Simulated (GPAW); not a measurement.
# Near-edge structure at the Sn K edge of SnS (Fm-3m)

How does the Sn K edge of SnS (Fm-3m) move when the bonds are compressed or stretched?

Calculated with GPAW 26.7.0; X-ray absorption from dipole matrix elements to empty bands, plane-wave PAW LDA.

## Step 1: Set-up

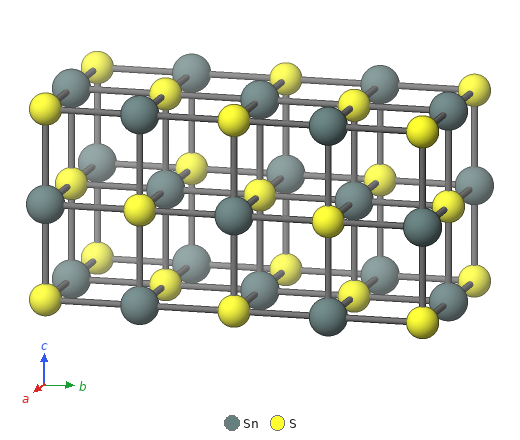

The cell as given, slightly off an axis (tin teal, sulfur yellow). 1×2×1 cells are drawn. This picture shows the conventional cell, with its axes. Some periodic images of atoms are drawn too.

As a file:

```xyz
2
Lattice="0.0000 2.9000 2.9000 2.9000 0.0000 2.9000 2.9000 2.9000 0.0000" Properties=species:S:1:pos:R:3 pbc="T T T"
Sn    2.9000    2.9000    2.9000
S     0.0000    0.0000    0.0000
```

## Step 2: The field without a hole

The ground state comes first: it tells whether the system has a gap, which decides how the excited electron is treated.

The input, scf.py:

```python
import numpy as np
from ase import Atoms
from ase.parallel import parprint, paropen
from gpaw import GPAW, PW, FermiDirac, Mixer, MixerDif, setup_paths
from gpaw.test import gen
setup_paths.insert(0, '.')
gen('Sn', name='nch1s', xcname='LDA', corehole=(1, 0, 0), write_xml=True)
from gpaw.mpi import world
world.barrier()

atoms = Atoms('SnS',
    cell=[[0, 2.9, 2.9],
     [2.9, 0, 2.9],
     [2.9, 2.9, 0]],
    scaled_positions=[[0.5, 0.5, 0.5],
     [0, 0, 0]],
    pbc=True)
atoms.calc = calc = GPAW(legacy_gpaw=True, mode=PW(430, force_complex_dtype=True), xc='LDA', setups={0: 'nch1s'},
    kpts={'size': (7, 7, 7), 'gamma': True}, occupations=FermiDirac(0.05),
    charge=0, mixer=Mixer(0.1, 5, 50), maxiter=150,
    convergence={'density': 0.0001, 'eigenstates': 1e-6}, txt='scf.txt')
energy = atoms.get_potential_energy() + calc.get_reference_energy()
ef = calc.get_fermi_level()
out = dict(energy=energy, fermi=ef, forces=atoms.get_forces().tolist())
parprint(f'all-electron energy {energy:.4f} eV, Fermi level {ef:.4f} eV')
ev = np.array([[calc.get_eigenvalues(k, s) for k in range(len(calc.get_ibz_k_points()))] for s in range(calc.get_number_of_spins())])
out['homo'], out['lumo'], out['counts'] = ev[ev < ef].max(), ev[ev > ef].min(), sorted(set((ev < ef).sum((0, 2)).tolist()))
out['filled'] = (ev[:, 0] < ef).sum(1).tolist()
import json
with paropen('out.json', 'w') as f:
    json.dump(out, f)
```

Run with:

```
$ OMP_NUM_THREADS=1 mpirun -n 4 gpaw python scf.py
```

Numbers of over 12 decimals in the logs are rounded to 6 here.

The log of the run:

```text
Input parameters:
  convergence: {density: 0.0001,
                eigenstates: 1e-06}
  kpts: {gamma: True,
         size: (7, 7, 7)}
  maxiter: 150
  mixer: {backend: pulay,
          beta: 0.1,
          method: separate,
          nmaxold: 5,
          weight: 50}
  mode: {ecut: 430.0,
         force_complex_dtype: True,
         name: pw}
  occupations: {fixmagmom: False,
                name: fermi-dirac,
                width: 0.05}
  setups: {0: nch1s}

Initialize ...

[... PAW data sets ...]

Reference energy: -178690.170754  # eV

Spin-paired calculation

[... convergence settings ...]
Symmetries present (total): 48
  [... symmetry matrices ...]

343 k-points: 7 x 7 x 7 Monkhorst-Pack grid
20 k-points in the irreducible part of the Brillouin zone
       k-points in crystal coordinates                weights
   0:     0.00000000    0.00000000    0.00000000          1/343
   1:     0.14285714    0.14285714    0.00000000          6/343
   2:     0.14285714    0.14285714    0.14285714          8/343
   3:     0.28571429    0.14285714    0.14285714         12/343
   4:     0.28571429    0.28571429    0.00000000          6/343
   5:     0.28571429    0.28571429    0.14285714         24/343
   6:     0.28571429    0.28571429    0.28571429          8/343
   7:     0.42857143   -0.28571429   -0.28571429         12/343
   8:     0.42857143    0.28571429   -0.42857143         48/343
   9:     0.42857143    0.28571429   -0.28571429         24/343
          ...
  19:     0.42857143    0.42857143    0.42857143          8/343

Wave functions: Plane wave expansion
  Cutoff energy: 430.000 eV
  Number of coefficients (min, max): 965, 998
  Pulay-stress correction: 0.000000 eV/Ang^3 (de/decut=0.000000)
  Using FFTW library
  Wavefunction extrapolation:
    Improved wavefunction reuse through dual PAW basis

Occupation numbers: Fermi-Dirac:
  width: 0.0500  # eV

Eigensolver
   Davidson(niter=2)

Densities:
  Coarse grid: 20*20*20 grid
  Fine grid: 40*40*40 grid
  Total Charge: 0.000000

Density mixing:
  Method: separate
  Backend: pulay
  Linear mixing parameter: 0.1
  old densities: 5
  Width of damping distribution: 1.1
  Damping of long wavelength oscillations: 50

[... Hamiltonian set-up ...]
Number of atoms: 2
Number of atomic orbitals: 13
Number of bands in calculation: 13
Number of valence electrons: 20
Bands to converge: occupied

... initialized

Initializing position-dependent things.

Density initialized from atomic densities
Creating initial wave functions:
  13 bands from LCAO basis set

                Sn

       S

Atomic positions and initial magnetic moments

Positions:
   0 Sn     2.900000    2.900000    2.900000    ( 0.0000,  0.0000,  0.0000)
   1 S      0.000000    0.000000    0.000000    ( 0.0000,  0.0000,  0.0000)

Unit cell:
           periodic     x           y           z      points  spacing
  1. axis:    yes    0.000000    2.900000    2.900000    20     0.1674
  2. axis:    yes    2.900000    0.000000    2.900000    20     0.1674
  3. axis:    yes    2.900000    2.900000    0.000000    20     0.1674

  Lengths:   4.101219   4.101219   4.101219
  Angles:   60.000000  60.000000  60.000000

Effective grid spacing dv^(1/3) = 0.1827

iter:   1   -10.442969
iter:   2   -10.328605   -1.29  -1.25
iter:   3   -10.188560   -1.89  -1.36
iter:   4   -10.182878   -2.53  -1.69
iter:   5   -10.179522c  -3.93  -1.95
iter:   6   -10.179533c  -4.78  -2.98
iter:   7   -10.179471c  -5.14  -2.95
iter:   8   -10.179468c  -6.59c -3.48
iter:   9   -10.179467c  -7.54c -4.21c

Converged after 9 iterations.

Dipole moment: (0.000000, 0.000000, 0.000000) |e|*Ang

Energy contributions relative to reference atoms: (reference = -178690.170754)

Kinetic:         +8.828430
Potential:       -9.687360
External:        +0.000000
XC:              -9.402697
Entropy (-ST):   -0.000022
Local:           +0.082172
SIC:             +0.000000
--------------------------
Free energy:    -10.179478
Extrapolated:   -10.179467

Showing only first 2 kpts
 Kpt  Band  Eigenvalues  Occupancy
  0     8      3.49492    2.00000
  0     9      3.49492    2.00000
  0    10     10.73910    0.00000
  0    11     10.73910    0.00000

  1     8      3.19172    2.00000
  1     9      4.74553    2.00000
  1    10      8.22665    0.00000
  1    11     10.41675    0.00000

Fermi level: 6.28695

Gap: 0.885 eV
Transition (v -> c):
  (s=0, k=12, n=9, [0.43, 0.29, 0.29]) -> (s=0, k=12, n=10, [0.43, 0.29, 0.29])
No difference between direct/indirect transitions

Forces in eV/Ang:
  0 Sn   -0.00000    0.00000    0.00000
  1 S    -0.00000    0.00000   -0.00000
Scalar-relativistic atomic LDA calculation for Sn (Tin, Z=50)
Core hole in 1s state (1s occupation: 2.0)
750 radial gridpoints.
|------------------------------------------------|
|------------------------------------------------|
[... the atom generator's iteration count ...]

Energy contributions:
-------------------------
Kinetic:    +6433.602378
XC:          -159.347132
Potential: -12443.201828
-------------------------
Total:      -6168.946582

state      eigenvalue         ekin         rmax
-----------------------------------------------
1s^2.0 : -1063.730537  1353.317949        0.019
2s^2.0 :  -160.675785   281.234255        0.106
2p^6.0 :  -144.457695   266.941499        0.085
3s^2.0 :   -30.987638    80.007389        0.308
3p^6.0 :   -25.667637    74.293258        0.301
3d^10.0:   -17.408854    67.551481        0.251
4s^2.0 :    -4.906972    21.601013        0.745
4p^6.0 :    -3.291998    18.274761        0.788
4d^10.0:    -0.952163    12.016196        0.887
5s^2.0 :    -0.396843     2.800661        2.004
5p^2.0 :    -0.142200     1.472983        2.539
-----------------------------------------------
(units: Bohr and Hartree)

Generating PAW setup
Kinetic energy of the core from tauc = 6485.771847
Cutoffs:
rc(s)=2.270
rc(p)=2.400
rc(d)=2.240
rc(vbar)=2.250
rc(comp)=2.260
rc(nct)=2.400

Kinetic energy of the core states: 6304.893134
Charge: 0.0
Core electrons: 36.0
Valence electrons: 14.0
Pseudo-core charge: 0.328396
Shape function alpha=1.958
Pseudo-electron charge 6.835440
state    eigenvalue         norm
--------------------------------
5s(2) :    -0.396843     1.152734
*s    :     0.603157
5p(2) :    -0.142200     1.024228
*p    :     0.857800
4d(10):    -0.952163     0.215312
*d    :     0.047837
--------------------------------

Diagonalizing with gridspacing h=0.050

state   all-electron     PAW
-------------------------------
5s:      -0.396843    -0.397377
5p:      -0.142200    -0.142842
4d:      -0.952163    -0.953074
*f:                    0.066259
-------------------------------
all-electron energy -178700.3502 eV, Fermi level 6.2869 eV
```

Wall time 4.8 s (4 MPI ranks of Intel Xeon Platinum 8488C (Sapphire Rapids), shared host); peak memory 0.17 GiB; 18 s of CPU time.

The mesh shows a gap of 0.88 eV, so the hole is first treated in a charged cell, without the excited electron.

## Step 3: Supercell without a hole, the energy reference

The photon energy needs a difference of total energies, so the cell and mesh of the coming hole run are first run without a hole.

scf.py, as its differences from that of step 2:

```diff
@@ -10,11 +10,17 @@
 
-atoms = Atoms('SnS',
-    cell=[[0, 2.9, 2.9],
-     [2.9, 0, 2.9],
-     [2.9, 2.9, 0]],
+atoms = Atoms('Sn4S4',
+    cell=[[0, -5.8, 0],
+     [-5.8, 0, 0],
+     [0, 0, -5.8]],
     scaled_positions=[[0.5, 0.5, 0.5],
-     [0, 0, 0]],
+     [0, 0.5, 0],
+     [0.5, 0, 0],
+     [0, 0, 0.5],
+     [0, 0, 0],
+     [0.5, 0, 0.5],
+     [0, 0.5, 0.5],
+     [0.5, 0.5, 0]],
     pbc=True)
 atoms.calc = calc = GPAW(legacy_gpaw=True, mode=PW(430, force_complex_dtype=True), xc='LDA', setups={0: 'nch1s'},
-    kpts={'size': (7, 7, 7), 'gamma': True}, occupations=FermiDirac(0.05),
+    kpts={'size': (3, 3, 3), 'gamma': True}, occupations=FermiDirac(0.02),
     charge=0, mixer=Mixer(0.1, 5, 50), maxiter=150,
```

The log of the run:

```text
Input parameters:
  convergence: {density: 0.0001,
                eigenstates: 1e-06}
  kpts: {gamma: True,
         size: (3, 3, 3)}
  maxiter: 150
  mixer: {backend: pulay,
          beta: 0.1,
          method: separate,
          nmaxold: 5,
          weight: 50}
  mode: {ecut: 430.0,
         force_complex_dtype: True,
         name: pw}
  occupations: {fixmagmom: False,
                name: fermi-dirac,
[...]
*s    :     0.603157
5p(2) :    -0.142200     1.024228
*p    :     0.857800
4d(10):    -0.952163     0.215312
*d    :     0.047837
--------------------------------

Diagonalizing with gridspacing h=0.050

state   all-electron     PAW
-------------------------------
5s:      -0.396843    -0.397377
5p:      -0.142200    -0.142842
4d:      -0.952163    -0.953074
*f:                    0.066259
-------------------------------
all-electron energy -714801.9148 eV, Fermi level 6.2203 eV
[key lines of the parts left out:]
Converged after 9 iterations.
Dipole moment: (-0.000000, -0.000000, -0.000000) |e|*Ang
Free energy:    -41.231736
Fermi level: 6.22032
```

Elapsed: 6.5 s, on 4 MPI ranks; peak memory 0.23 GiB; 25 s of CPU time.

Reference energy: -714801.915 eV with the cores included.

(Continued in part 2 of 3.)

[Banner, clock and machine lines of the logs are left out without a mark of their own.]

[Logs are printed without paths, hosts, clocks, repeated set-up lines and the standing remarks that a program may print on its own settings, such as how far it seeks lower states.]

[Hosts, paths, dates, database ids (printed as entryN), source tags and the programs' standing remarks are cut or masked in the printed files.]

[Lists of maxima count a maximum above −3 eV only where it reaches 4 % of the highest in the window and stands out from its surroundings by 2 % of it (1.5 % where it reaches 55 %); shoulders and weaker maxima are passed over, and of the rest the first, up to two pre-edge ones and the few strongest are named.]
